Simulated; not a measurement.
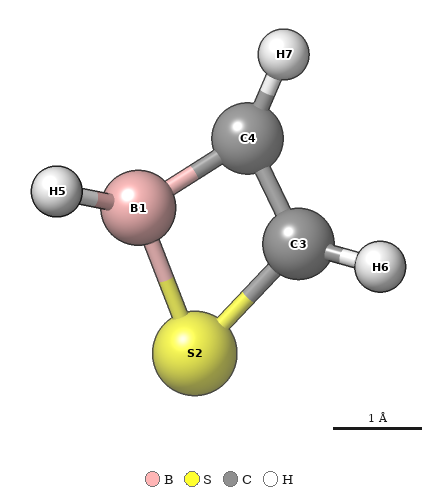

Figure 1. The structure as given in the input (ball-and-stick view, seen on its broad side; atoms are numbered from 1 in the order of the input). Bond lengths as drawn: B–C 1.51 Å, B–H 1.19 Å, B–S 1.86 Å, C–C 1.35 Å, C–H 1.08 to 1.09 Å and C–S 1.78 Å.

Single-point calculation of C$_{2}$H$_{3}$BS

C$_{2}$H$_{3}$BS, computed with RKS PBE-D4/def2-TZVPP.

The geometry comes from this level: PBE0-D4/def2-TZVP.

## Input file
```yaml
crystal:
  periodic: [false, false, false]
  atoms:
    - {symbol: B, position_ang: [-0.018871, 0.586778, -0.277005]}
    - {symbol: S, position_ang: [0.024784, 1.028105, 1.531561]}
    - {symbol: C, position_ang: [0.611074, -0.585773, 1.061578]}
    - {symbol: C, position_ang: [0.050365, -0.911636, -0.127894]}
    - {symbol: H, position_ang: [0.279527, 1.317097, -1.167478]}
    - {symbol: H, position_ang: [1.430579, -1.058199, 1.601343]}
    - {symbol: H, position_ang: [0.270800, -1.777088, -0.736268]}
basis:
  gaussian: {orbitals: def2-TZVPP}
hamiltonian: {xc: pbe, dispersion: d4}
```

Launch command:
```bash
dft run in.yaml --threads 2 --pin off --events-out ev --progress --plain --max-ram 4352MiB
```

## Output
```
Functional definition: PBE
  name "PBE"
  cite "Perdew, Burke & Ernzerhof, Phys. Rev. Lett. 77, 3865 (1996) doi:10.1103/PhysRevLett.77.3865"
  parent pbe
  parameter kappa = 0.804
  parameter beta = 0.06672455060314922
  exchange = pbe_x(kappa = kappa, mu = beta*pi^2/3)
  correlation = pbe_c(beta = beta)
990 factors; their error is unknown
mean field evaluation 1: about -13610.2186 eV, gradient 8.0e1 eV
mean field evaluation 2: about -13530.4152 eV, gradient 1.7e2 eV
mean field evaluation 4: about -13625.4541 eV, gradient 1.4e1 eV
mean field evaluation 8: about -13626.0254 eV, gradient 2.4e-1 eV
mean field evaluation 16: about -13626.0043 eV, gradient 3.5e-4 eV
mean field -13626.00431419 eV, -500.7464225091 hartree, gradient 3.6e-5 eV, S^2 0.000000; 0 other end points of the search recorded, 0 dependent functions left out
reference -13626.00435050 eV, -500.7464238433 hartree; 18, 18 occupied and 159, 159 virtual orbitals, 990 factors
Total energy: -13626.15143977 eV, -500.7518292744 hartree
```

## Results in brief

```json
{"quantity": "outcome", "value": "converged"}
{"quantity": "total energy", "value": "−13626.1514 eV"}
{"quantity": "mean-field energy", "value": "−13626.0044 eV"}
{"quantity": "dispersion energy", "value": "−0.1471 eV"}
{"quantity": "SCF solution under orbital rotations", "value": "stable"}
{"quantity": "hardware", "value": "2 threads of Arm Neoverse V2, 23 GiB of memory available, shared host"}
{"quantity": "wall time", "value": "1.5 s (CPU time 2.9 s)"}
{"quantity": "peak memory", "value": "0.18 GiB"}
```
